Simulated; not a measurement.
# TiGe2: what a guessed cell relaxes into, part 2 of 4

Aim: relax a trial structure of TiGe2 and see where it ends.

DFT PBE, scalar-relativistic, plane waves, PAW.

### Step 3. Rough relaxation on the coarse mesh

File input.yaml:

```yaml
crystal:
  lattice:
    - [3.901519, 0.0, 0.0]
    - [-1.9507595, 3.37881457, 0.0]
    - [0.0, 0.0, 4.67101534]
  atoms:
    - { symbol: Ti, position: [0.0, 0.0, 0.5] }
    - { symbol: Ge, position: [0.66666667, 0.33333333, 0.89830738] }
    - { symbol: Ge, position: [0.33333333, 0.66666667, 0.10169262] }
basis:
  ecutwfc: 420
kpoints:
  mp_grid: { grid: [6, 6, 4] }
hamiltonian:
  xc: pbe
scf:
  occupations: { method: gaussian, width: 0.1 }
  lower_state_search: "off"
output:
  forces: true
  stress: true
  eigenvalues: true
relax:
  adjacent_minimum: "off"
  f_tol: 0.04
  max_steps: 70
  cell: { stress_tol: 0.4 }
```

Command:

```console
> dft run input.yaml --threads 1 --pin off --max-ram 2560MiB --backend cpu --events-out ev --progress --plain --runs-dir out
```

Log:

```text
Warning: RAYON_NUM_THREADS=1 ignored (pool sized by the plan → 1); use --threads N
Engine: dft, aarch64-unknown-linux-gnu
Pseudopotentials: kind: paw
Pseudopotential: Ti, paw, valence charge 12, recommended cutoff 420 eV (normal), Ti.paw
Pseudopotential: Ge, paw, valence charge 14, recommended cutoff 420 eV (normal), Ge.paw
Functional definition: PBE
  parameter kappa = 0.804
  parameter beta = 0.06672455060314922
  exchange = pbe_x(kappa = kappa, mu = beta*pi^2/3)
  correlation = pbe_c(beta = beta)
Crystal: 3 atoms, lattice volume = 61.576 Å³
Basis set: ecut = 420 eV, 1215 PW (Γ), exchange–correlation on 54×54×64 points (8 copies of the dense FFT grid, shifted against one another)
Bands: 24, of which v1, the nominal top of the filled ones, is band 20 counted from 1 (19 counted from 0)
Symmetry: 12 space group operations
Space group: P-3m1 (ITA 164), of the structure as read, at distance tolerance 3.9e-5 Å
k-points: 24 of 144
Non-local potential: Ti, projectors of the file, l = 0: 3, l = 1: 2, l = 2: 3, l = 3: 1
Non-local potential: Ge, projectors of the file, l = 0: 2, l = 1: 2, l = 2: 3, l = 3: 1
PAW form: soft (Blöchl's): semilocal exchange-correlation on the pseudo side does not see the compensation charge
PAW one-centre angular grid: Ti, 590 points (default); XC on 64 Gauss nodes
PAW one-centre angular grid: Ge, 590 points (default); XC on 64 Gauss nodes
Initial density: superposition of atomic densities (neutral atoms: chi_scale 0, normalization atom), corrected by the library's trained network
Initial wavefunctions: pseudopotential atomic-orbital guess
Functional: x = pbe(κ = 0.804, μ = 0.2195149727645171), c = pbe(β = 0.06672455060314922)
SCF iter   1: F=—  HF=-11088.473921 eV  |F-HF|=—  |Δ(HF+E_count)|=         —  Δρ=6.44e-3  dr2=5.12e-2  ethr=1.77e-3  ⟨swp⟩=5.2  Hψ=2132  notcnv=0
preconditioner: auto → Kerker (q_TF=auto, 2.539 Å⁻¹)  [metal: Δε(μ)=0.014 eV  Ē_g=18.048 eV  σ=0.100 eV  W_gap=0.08  n_scr=20 (ndim 8)  ℏωp=26.8 eV  f_vac=0.000  D(μ)=7.36/eV (n_scr^D=108)]
SCF iter   2: F=—  HF=-11088.470055 eV  |F-HF|=—  |Δ(HF+E_count)|=   3.87e-3  Δρ=3.00e-3  dr2=1.22e-2  ethr=1.28e-4  ⟨swp⟩=1.0  Hψ=769  notcnv=0
SCF iter   3: F=—  HF=-11088.468811 eV  |F-HF|=—  |Δ(HF+E_count)|=   1.24e-3  Δρ=6.05e-4  dr2=4.12e-4  ethr=3.05e-5  ⟨swp⟩=2.0  Hψ=633  notcnv=0
SCF iter   4: F=—  HF=-11088.468799 eV  |F-HF|=—  |Δ(HF+E_count)|=   1.26e-5  Δρ=2.28e-4  dr2=2.85e-5  ethr=1.03e-6  ⟨swp⟩=2.0  Hψ=965  notcnv=0
SCF iter   5: F=—  HF=-11088.468750 eV  |F-HF|=—  |Δ(HF+E_count)|=   4.91e-5  Δρ=8.78e-5  dr2=4.76e-6  ethr=7.13e-8  ⟨swp⟩=2.0  Hψ=903  notcnv=0
SCF iter   6: F=—  HF=-11088.468750 eV  |F-HF|=—  |Δ(HF+E_count)|=   5.16e-7  Δρ=3.45e-5  dr2=6.74e-7  ethr=1.19e-8  ⟨swp⟩=2.0  Hψ=891  notcnv=0
SCF iter   7: F=—  HF=-11088.468750 eV  |F-HF|=—  |Δ(HF+E_count)|=   1.02e-7  Δρ=1.44e-5  dr2=1.53e-7  ethr=2.50e-10  ⟨swp⟩=4.9  Hψ=2181  notcnv=0
SCF iter   8: F=-11088.468750 eV  HF=-11088.468750 eV  |F-HF|=7.12e-9  |Δ(HF+E_count)|=   8.57e-9  Δρ=4.15e-6  dr2=1.64e-8  ethr=2.50e-10  ⟨swp⟩=4.5  Hψ=1967  notcnv=0
SCF 1 converged in 8 iterations: F = -11088.468750 eV  dr2 = 1.64e-8
relax step   1: F+E_penalty+E_count = -11088.46875033 eV  Δ(F+E_penalty+E_count) = +0.000e0 eV  max|allowed force component| = 1.518e0 eV/Å  Δτ_max = 0.0000 Å  P = -4.046 GPa  Ω = 61.576 Å³  (8 SCF iters, dr2 threshold 1.00e-7 eV, accepted)
Crystal: 3 atoms, lattice volume = 56.093 Å³
Basis set: ecut = 420 eV, 1119 PW (Γ), exchange–correlation on 54×54×64 points (8 copies of the dense FFT grid, shifted against one another)
Initial density: handed on by an earlier stage of this run
Initial wavefunctions: those handed on with the density
iter 1 solved again at ethr=4.80e-4 eV; its pass at ethr=3.10e-3 eV (dr2=1.92e-1 eV) is discarded
SCF iter   1: F=—  HF=-11088.933324 eV  |F-HF|=—  |Δ(HF+E_count)|=         —  Δρ=1.32e-2  dr2=1.92e-1  ethr=4.80e-4  ⟨swp⟩=1.0  Hψ=2906  notcnv=0
preconditioner: auto → Kerker (q_TF=auto, 2.579 Å⁻¹)  [metal: Δε(μ)=0.007 eV  Ē_g=17.985 eV  σ=0.100 eV  W_gap=0.04  n_scr=20 (ndim 8)  ℏωp=28.0 eV  f_vac=0.000  D(μ)=4.75/eV (n_scr^D=58)]
SCF iter   2: F=—  HF=-11088.914222 eV  |F-HF|=—  |Δ(HF+E_count)|=   1.91e-2  Δρ=7.40e-3  dr2=6.67e-2  ethr=4.79e-4  ⟨swp⟩=1.7  Hψ=600  notcnv=0
SCF iter   3: F=—  HF=-11088.903057 eV  |F-HF|=—  |Δ(HF+E_count)|=   1.12e-2  Δρ=1.57e-3  dr2=2.64e-3  ethr=1.67e-4  ⟨swp⟩=2.0  Hψ=676  notcnv=0
SCF iter   4: F=—  HF=-11088.902320 eV  |F-HF|=—  |Δ(HF+E_count)|=   7.36e-4  Δρ=5.51e-4  dr2=1.75e-4  ethr=6.61e-6  ⟨swp⟩=2.0  Hψ=970  notcnv=0
SCF iter   5: F=—  HF=-11088.902244 eV  |F-HF|=—  |Δ(HF+E_count)|=   7.64e-5  Δρ=1.99e-4  dr2=2.25e-5  ethr=4.38e-7  ⟨swp⟩=2.0  Hψ=955  notcnv=0
SCF iter   6: F=—  HF=-11088.902243 eV  |F-HF|=—  |Δ(HF+E_count)|=   7.18e-7  Δρ=6.00e-5  dr2=2.70e-6  ethr=5.63e-8  ⟨swp⟩=3.0  Hψ=1111  notcnv=0
SCF iter   7: F=-11088.902243 eV  HF=-11088.902243 eV  |F-HF|=1.33e-8  |Δ(HF+E_count)|=   2.47e-8  Δρ=1.42e-5  dr2=9.38e-8  ethr=7.50e-10  ⟨swp⟩=3.0  Hψ=2178  notcnv=0
SCF 2 converged in 7 iterations: F = -11088.902243 eV  dr2 = 9.38e-8
relax step   2: F+E_penalty+E_count = -11088.90224328 eV  Δ(F+E_penalty+E_count) = -4.335e-1 eV  max|allowed force component| = 8.294e-1 eV/Å  Δτ_max = 0.1399 Å  P = +0.356 GPa  Ω = 56.093 Å³  energy of the carried Pulay correction = +8.724e-4 eV  (7 SCF iters, dr2 threshold 3.00e-7 eV, accepted)
Crystal: 3 atoms, lattice volume = 55.712 Å³
Basis set: ecut = 420 eV, 1107 PW (Γ), exchange–correlation on 54×54×64 points (8 copies of the dense FFT grid, shifted against one another)
iter 1 solved again at ethr=2.24e-4 eV; its pass at ethr=3.10e-3 eV (dr2=8.98e-2 eV) is discarded
SCF iter   1: F=—  HF=-11089.030140 eV  |F-HF|=—  |Δ(HF+E_count)|=         —  Δρ=1.10e-2  dr2=8.94e-2  ethr=2.24e-4  ⟨swp⟩=1.0  Hψ=2927  notcnv=0
preconditioner: auto → Kerker (q_TF=auto, 2.582 Å⁻¹)  [metal: Δε(μ)=0.052 eV  Ē_g=18.057 eV  σ=0.100 eV  W_gap=0.28  n_scr=20 (ndim 8)  ℏωp=28.1 eV  f_vac=0.000  D(μ)=3.15/eV (n_scr^D=22)]
SCF iter   2: F=—  HF=-11089.022439 eV  |F-HF|=—  |Δ(HF+E_count)|=   7.70e-3  Δρ=6.42e-3  dr2=3.45e-2  ethr=2.24e-4  ⟨swp⟩=1.0  Hψ=578  notcnv=0
SCF iter   3: F=—  HF=-11089.016953 eV  |F-HF|=—  |Δ(HF+E_count)|=   5.49e-3  Δρ=1.09e-3  dr2=1.04e-3  ethr=8.63e-5  ⟨swp⟩=2.0  Hψ=673  notcnv=0
SCF iter   4: F=—  HF=-11089.016704 eV  |F-HF|=—  |Δ(HF+E_count)|=   2.49e-4  Δρ=3.91e-4  dr2=9.60e-5  ethr=2.61e-6  ⟨swp⟩=2.0  Hψ=959  notcnv=0
SCF iter   5: F=—  HF=-11089.016633 eV  |F-HF|=—  |Δ(HF+E_count)|=   7.09e-5  Δρ=1.49e-4  dr2=1.70e-5  ethr=2.40e-7  ⟨swp⟩=2.0  Hψ=948  notcnv=0
SCF iter   6: F=—  HF=-11089.016632 eV  |F-HF|=—  |Δ(HF+E_count)|=   1.15e-6  Δρ=4.63e-5  dr2=1.77e-6  ethr=4.24e-8  ⟨swp⟩=2.8  Hψ=963  notcnv=0
SCF iter   7: F=-11089.016632 eV  HF=-11089.016632 eV  |F-HF|=2.06e-9  |Δ(HF+E_count)|=   7.76e-8  Δρ=9.29e-6  dr2=5.43e-8  ethr=7.50e-10  ⟨swp⟩=5.2  Hψ=2275  notcnv=0
SCF 3 converged in 7 iterations: F = -11089.016632 eV  dr2 = 5.43e-8
relax step   3: F+E_penalty+E_count = -11089.01663189 eV  Δ(F+E_penalty+E_count) = -1.144e-1 eV  max|allowed force component| = 5.777e-2 eV/Å  Δτ_max = 0.1379 Å  P = +0.719 GPa  Ω = 55.712 Å³  energy of the carried Pulay correction = +9.361e-4 eV  (7 SCF iters, dr2 threshold 3.00e-7 eV, accepted)
[... from here on, the SCF cycles and remarks between the steps are left out ...]
relax step   4: F+E_penalty+E_count = -11089.02207372 eV  Δ(F+E_penalty+E_count) = -5.442e-3 eV  max|allowed force component| = 4.602e-2 eV/Å  Δτ_max = 0.0101 Å  P = -0.429 GPa  Ω = 56.491 Å³  energy of the carried Pulay correction = +8.064e-4 eV  (6 SCF iters, dr2 threshold 3.00e-7 eV, accepted)
relax step   5: F+E_penalty+E_count = -11089.04218026 eV  Δ(F+E_penalty+E_count) = -2.011e-2 eV  max|allowed force component| = 2.916e-2 eV/Å  Δτ_max = 0.0306 Å  P = -1.426 GPa  Ω = 57.101 Å³  energy of the carried Pulay correction = +7.059e-4 eV  (6 SCF iters, dr2 threshold 3.00e-7 eV, accepted)
relax step   6: F+E_penalty+E_count = -11089.09031511 eV  Δ(F+E_penalty+E_count) = -4.813e-2 eV  max|allowed force component| = 3.222e-2 eV/Å  Δτ_max = 0.0217 Å  P = -2.213 GPa  Ω = 57.123 Å³  energy of the carried Pulay correction = +7.023e-4 eV  (7 SCF iters, dr2 threshold 3.00e-7 eV, accepted)
relax step   7: F+E_penalty+E_count = -11089.15896145 eV  Δ(F+E_penalty+E_count) = -6.865e-2 eV  max|allowed force component| = 4.930e-2 eV/Å  Δτ_max = 0.0184 Å  P = -1.965 GPa  Ω = 56.181 Å³  energy of the carried Pulay correction = +8.577e-4 eV  (7 SCF iters, dr2 threshold 3.00e-7 eV, accepted)
relax step   8: F+E_penalty+E_count = -11089.23898189 eV  Δ(F+E_penalty+E_count) = -8.002e-2 eV  max|allowed force component| = 7.158e-2 eV/Å  Δτ_max = 0.0304 Å  P = -1.420 GPa  Ω = 54.941 Å³  energy of the carried Pulay correction = +1.066e-3 eV  (7 SCF iters, dr2 threshold 3.00e-7 eV, accepted)
relax step   9: F+E_penalty+E_count = -11089.34527922 eV  Δ(F+E_penalty+E_count) = -1.063e-1 eV  max|allowed force component| = 1.233e-2 eV/Å  Δτ_max = 0.0277 Å  P = +0.312 GPa  Ω = 52.708 Å³  energy of the carried Pulay correction = +1.453e-3 eV  (7 SCF iters, dr2 threshold 3.00e-7 eV, accepted)
relax step  10: F+E_penalty+E_count = -11089.43460590 eV  Δ(F+E_penalty+E_count) = -8.933e-2 eV  max|allowed force component| = 2.311e-1 eV/Å  Δτ_max = 0.0255 Å  P = -0.092 GPa  Ω = 51.493 Å³  energy of the carried Pulay correction = +1.670e-3 eV  (6 SCF iters, dr2 threshold 3.00e-7 eV, accepted)
relax step  11: F+E_penalty+E_count = -11089.45445736 eV  Δ(F+E_penalty+E_count) = -1.985e-2 eV  max|allowed force component| = 2.942e-1 eV/Å  Δτ_max = 0.0291 Å  P = -0.125 GPa  Ω = 51.193 Å³  energy of the carried Pulay correction = +1.724e-3 eV  (6 SCF iters, dr2 threshold 3.00e-7 eV, accepted)
relax step  12: F+E_penalty+E_count = -11089.50524742 eV  Δ(F+E_penalty+E_count) = -5.079e-2 eV  max|allowed force component| = 5.130e-1 eV/Å  Δτ_max = 0.1549 Å  P = +2.279 GPa  Ω = 48.944 Å³  energy of the carried Pulay correction = +2.141e-3 eV  (6 SCF iters, dr2 threshold 3.00e-7 eV, accepted)
relax step  13: F+E_penalty+E_count = -11089.64434751 eV  Δ(F+E_penalty+E_count) = -1.391e-1 eV  max|allowed force component| = 4.188e-1 eV/Å  Δτ_max = 0.1989 Å  P = +0.174 GPa  Ω = 49.551 Å³  energy of the carried Pulay correction = +2.027e-3 eV  (6 SCF iters, dr2 threshold 3.00e-7 eV, accepted)
relax step  14: F+E_penalty+E_count = -11089.72240364 eV  Δ(F+E_penalty+E_count) = -7.806e-2 eV  max|allowed force component| = 2.437e-1 eV/Å  Δτ_max = 0.2000 Å  P = +0.510 GPa  Ω = 49.081 Å³  energy of the carried Pulay correction = +2.115e-3 eV  (6 SCF iters, dr2 threshold 3.00e-7 eV, accepted)
relax step  15: F+E_penalty+E_count = -11089.76597827 eV  Δ(F+E_penalty+E_count) = -4.357e-2 eV  max|allowed force component| = 1.040e-1 eV/Å  Δτ_max = 0.2000 Å  P = -0.325 GPa  Ω = 49.174 Å³  energy of the carried Pulay correction = +2.097e-3 eV  (6 SCF iters, dr2 threshold 3.00e-7 eV, accepted)
relax step  16: F+E_penalty+E_count = -11089.77376008 eV  Δ(F+E_penalty+E_count) = -7.782e-3 eV  max|allowed force component| = 1.698e-2 eV/Å  Δτ_max = 0.1542 Å  P = +0.659 GPa  Ω = 48.719 Å³  energy of the carried Pulay correction = +2.183e-3 eV  (6 SCF iters, dr2 threshold 3.00e-7 eV, accepted)
relax step  17: F+E_penalty+E_count = -11089.77466244 eV  Δ(F+E_penalty+E_count) = -9.024e-4 eV  max|allowed force component| = 2.127e-3 eV/Å  Δτ_max = 0.0173 Å  P = -0.070 GPa  Ω = 49.020 Å³  energy of the carried Pulay correction = +2.126e-3 eV  (6 SCF iters, dr2 threshold 3.00e-7 eV, accepted)
relax step  18: F+E_penalty+E_count = -11089.82658327 eV  Δ(F+E_penalty+E_count) = -5.192e-2 eV  max|allowed force component| = 2.168e-3 eV/Å  Δτ_max = 0.0000 Å  P = +1.765 GPa  Ω = 49.020 Å³  stress off target by 2.62e0 GPa  SCF on the basis re-selected at this cell (its energy is not comparable with the rows above)  (6 SCF iters)
relax step  19: F+E_penalty+E_count = -11089.83467858 eV  Δ(F+E_penalty+E_count) = -8.095e-3 eV  max|allowed force component| = 5.562e-4 eV/Å  Δτ_max = 0.0020 Å  P = +0.538 GPa  Ω = 49.613 Å³  energy of the carried Pulay correction = -1.196e-4 eV  (6 SCF iters, dr2 threshold 3.00e-7 eV, accepted)
relax step  20: F+E_penalty+E_count = -11089.83642932 eV  Δ(F+E_penalty+E_count) = -1.751e-3 eV  max|allowed force component| = 1.109e-4 eV/Å  Δτ_max = 0.0008 Å  P = +0.064 GPa  Ω = 49.874 Å³  energy of the carried Pulay correction = -1.715e-4 eV  (6 SCF iters, dr2 threshold 3.00e-7 eV, accepted)
iter 1 solved again at ethr=2.25e-8 eV; its pass at ethr=3.10e-3 eV (dr2=9.00e-6 eV) is discarded
SCF iter   1: F=—  HF=-11089.835583 eV  |F-HF|=—  |Δ(HF+E_count)|=         —  Δρ=7.98e-4  dr2=6.65e-6  ethr=2.25e-8  ⟨swp⟩=3.0  Hψ=3527  notcnv=0
preconditioner: auto → none  [metal: Δε(μ)=0.059 eV  Ē_g=18.733 eV  σ=0.100 eV  W_gap=0.32  n_scr=8 (ndim 8)  ℏωp=29.7 eV  f_vac=0.000  D(μ)=3.07/eV (n_scr^D=32)]
SCF iter   2: F=—  HF=-11089.836350 eV  |F-HF|=—  |Δ(HF+E_count)|=   7.67e-4  Δρ=3.99e-4  dr2=1.67e-6  ethr=1.66e-8  ⟨swp⟩=1.0  Hψ=576  notcnv=0
SCF iter   3: F=—  HF=-11089.836596 eV  |F-HF|=—  |Δ(HF+E_count)|=   2.46e-4  Δρ=7.45e-6  dr2=1.71e-8  ethr=4.17e-9  ⟨swp⟩=1.0  Hψ=576  notcnv=0
iter 4 did not close the SCF: its close was put off for the readings that it lacked (scf_convergence_deferred on its scf_iter line)
SCF iter   4: F=-11089.836596 eV  HF=-11089.836596 eV  |F-HF|=3.47e-10  |Δ(HF+E_count)|=   1.23e-8  Δρ=1.02e-6  dr2=4.74e-10  ethr=4.28e-11  ⟨swp⟩=2.0  Hψ=970  notcnv=0
iter 5 did not close the SCF: its close was put off for the readings that it lacked (scf_convergence_deferred on its scf_iter line)
SCF iter   5: F=-11089.836596 eV  HF=-11089.836596 eV  |F-HF|=3.27e-11  |Δ(HF+E_count)|=  1.09e-10  Δρ=3.64e-7  dr2=3.66e-11  ethr=1.19e-12  ⟨swp⟩=2.0  Hψ=1058  notcnv=0
SCF iter   6: F=-11089.836596 eV  HF=-11089.836596 eV  |F-HF|=7.28e-12  |Δ(HF+E_count)|=  2.55e-11  Δρ=1.28e-7  dr2=3.43e-12  ethr=1.00e-12  ⟨swp⟩=2.0  Hψ=1633  notcnv=0
SCF 21 converged in 6 iterations: F = -11089.836596 eV  dr2 = 3.43e-12
relax step  21: F+E_penalty+E_count = -11089.83659606 eV  Δ(F+E_penalty+E_count) = -1.667e-4 eV  max|allowed force component| = 1.108e-4 eV/Å  Δτ_max = 0.0000 Å  P = +0.064 GPa  Ω = 49.874 Å³  stress off target by 1.40e-1 GPa  SCF on the basis re-selected at this cell (its energy is not comparable with the rows above)  (6 SCF iters)
basis re-selected at this cell: Δ(F+E_penalty+E_count) = -1.667e-4 eV, ΔP = -0.000 GPa vs the last step (what re-selecting the basis moved, of the pressure what is left beyond the Pulay correction that the steps carried, after the strain that the cell walked since its last selection, with what the two solves' SCF thresholds leave and, on support functions, any second-order correction that the steps lacked; it is no measure of the basis error at this ecutwfc). This SCF's stress stands 1.40e-1 GPa from its target on what of the cell is left free (relax.cell.stress_tol is 4.00e-1 GPa) and its largest allowed force component is 1.11e-4 eV/Å (relax.f_tol is 4.00e-2 eV/Å): within both
SCF converged after 6 iterations
Free energy (F): -11089.836596 eV
Harris-Foulkes:  -11089.836596 eV  (|F-HF|=7.28e-12)
Internal energy: -11089.821238 eV  (E = F + TS)
E sigma→0 (E₀):  -11089.828917 eV
Entropy (-TS):   -0.015358 eV (-5.119 meV/atom)
Fermi energy:    13.700030 eV
--- Per-component energies (eV) ---
  E_band       = -319.804467
  E_kinetic    = 496.782471
  E_local      = -4883.764161  (includes V_loc(G=0)·N_el)
  E_nonlocal   = 844.767765
  E_hartree    = 2134.695358
  E_xc         = -250.047172
  E_vxc        = -253.134913  (∫ρ·V_xc dr)
  E_paw        = -5085.969187  (= ΣΔE_a)
  E_vpaw       = -793.847078  (= ΣTr[D̂ρ^β])
  E_aug_tail   = 0.000780  (compensation charges beyond the density's cutoff)
  E_ewald      = -4346.287092
  E_smearing   = -0.015358  (= −TS)
  E_closure    = -0.000000  (closes the sum)
  Σ components = -11089.836596   (vs F -11089.836596, Δ=0.00e0)
--- Forces (eV/Å), atoms counted from 1 ---
  atom   1  Ti     0.00000000    -0.00000000     0.00000000
  atom   2  Ge     0.00000000     0.00000000     0.00011081
  atom   3  Ge    -0.00000000     0.00000000    -0.00011081
  max |Σ_I F_I| component: 1.11e-16 eV/Å
--- Stress (GPa, compression-positive) ---
        0.139986      -0.000000      -0.000000
       -0.000000       0.139986      -0.000000
       -0.000000      -0.000000      -0.088925
  P = ⅓ Tr σ = 0.0637 GPa (0.637 kbar)
--- Band table (eV; the first three rows and the last of 24) ---
  k-point 0: bands = ["-43.5112", "-19.8200", "-19.8200", "-19.3966", "-11.2449", "-11.1497", "-11.1155", "-11.1155", "-11.0691", "-11.0691", "-11.0438", "-11.0438", "-11.0167", "-11.0167", "0.4959", "7.3683", "9.0215", "9.0215", "12.0346", "12.9944", "12.9944", "15.7692", "15.7692", "16.4097"]
  k-point 1: bands = ["-43.4685", "-19.7812", "-19.7812", "-19.7189", "-11.1491", "-11.1168", "-11.1168", "-11.1071", "-11.1071", "-11.0506", "-11.0506", "-11.0432", "-11.0397", "-11.0397", "1.7389", "8.5737", "10.1961", "10.1961", "11.8095", "12.3894", "12.3894", "14.9808", "15.9633", "15.9633"]
  k-point 2: bands = ["-43.4254", "-20.0299", "-19.7420", "-19.7420", "-11.1571", "-11.1571", "-11.1057", "-11.1057", "-11.0821", "-11.0821", "-11.0541", "-11.0377", "-11.0377", "-10.9361", "4.4451", "7.1447", "11.8063", "11.8063", "11.8715", "12.8122", "12.8910", "12.8910", "13.7465", "13.7465"]
  k-point 23: bands = ["-43.4253", "-20.0285", "-19.7446", "-19.7446", "-11.1725", "-11.1680", "-11.1195", "-11.1195", "-11.1028", "-11.1028", "-11.0732", "-10.9643", "-10.9621", "-10.9621", "6.2451", "6.2451", "9.3191", "9.3191", "10.5579", "13.7369", "13.7369", "13.8004", "14.9652", "14.9652"]
--- Relaxed structure (19 steps of the walk, 19 accepted, 2 SCFs on fresh bases) ---
  F+E_penalty+E_count = -11089.83659606 eV   max|allowed force component| = 1.108e-4 eV/Å   (the final SCF, on the basis selected at the relaxed cell)
  cell:  # Å, volume = 49.8743 Å³
    - [4.600023437273116, -2.235848053799852e-33, -6.881590530550438e-17]
    - [-2.300011718636558, 3.983737154682331, 3.4407952652752184e-17]
    - [-8.238846182521076e-17, -7.403981884481786e-33, 2.721610981980956]
  atoms:
    - { symbol: Ti, position: [0.0, 3.5981355374338174e-34, 0.49999999999999994] }
    - { symbol: Ge, position: [0.6666666666666666, 0.3333333333333333, 0.9999745288757406] }
    - { symbol: Ge, position: [0.3333333333333333, 0.6666666666666666, 2.5471124259413716e-5] }
```

It took 50 s on 1 thread of Arm Neoverse V1, shared host; peak memory 0.35 GiB.

Step by step:

| step | E - E(step 1) (eV/cell) | largest force component (eV/Å) | pressure (GPa) | volume (Å³) |
| --- | --- | --- | --- | --- |
| 1 | 0.0000 | 1.5181 | -4.05 | 61.58 |
| 2 | -0.4335 | 0.8294 | 0.36 | 56.09 |
| 3 | -0.5479 | 0.0578 | 0.72 | 55.71 |
| 4 | -0.5533 | 0.0460 | -0.43 | 56.49 |
| 5 | -0.5734 | 0.0292 | -1.43 | 57.10 |
| 6 | -0.6216 | 0.0322 | -2.21 | 57.12 |
| 7 | -0.6902 | 0.0493 | -1.97 | 56.18 |
| 8 | -0.7702 | 0.0716 | -1.42 | 54.94 |
| 9 | -0.8765 | 0.0123 | 0.31 | 52.71 |
| 10 | -0.9659 | 0.2311 | -0.09 | 51.49 |
| 11 | -0.9857 | 0.2942 | -0.13 | 51.19 |
| 12 | -1.0365 | 0.5130 | 2.28 | 48.94 |
| 13 | -1.1756 | 0.4188 | 0.17 | 49.55 |
| 14 | -1.2537 | 0.2437 | 0.51 | 49.08 |
| 15 | -1.2972 | 0.1040 | -0.32 | 49.17 |
| 16 | -1.3050 | 0.0170 | 0.66 | 48.72 |
| 17 | -1.3059 | 0.0021 | -0.07 | 49.02 |
| 18 | -1.3578 | 0.0022 | 1.77 | 49.02 |
| 19 | -1.3659 | 0.0006 | 0.54 | 49.61 |
| 20 | -1.3677 | 0.0001 | 0.06 | 49.87 |
| 21 | -1.3678 | 0.0001 | 0.06 | 49.87 |

Step 1 is the start. Steps 18, 21 each repeat the geometry before them on a plane-wave basis chosen anew, so the energy can jump there without any move.

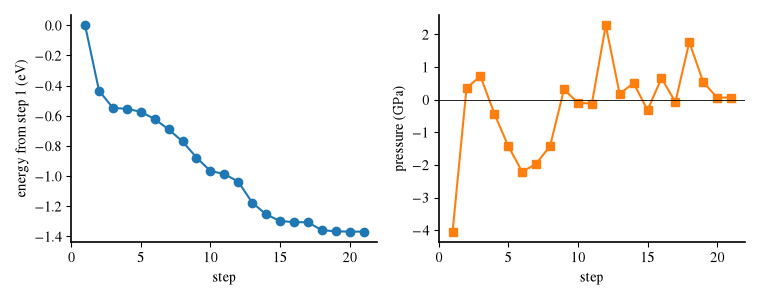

Energy and pressure along the relaxation.

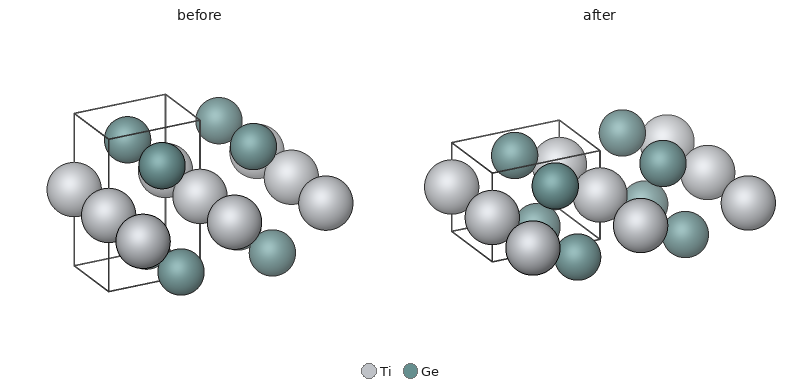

Before and after, at one scale.

|  | before | after | change |
| --- | --- | --- | --- |
| a (Å) | 3.902 | 4.600 | +17.9 % |
| b (Å) | 3.902 | 4.600 | +17.9 % |
| c (Å) | 4.671 | 2.722 | -41.7 % |
| volume (Å³/atom) | 20.53 | 16.62 | -19.0 % |
| shortest distance (Å) | 2.445 | 2.656 | +8.6 % |
| space group (0.01 Å) | P-3m1 | P6/mmm | changed |

[end of part 2 of 4]
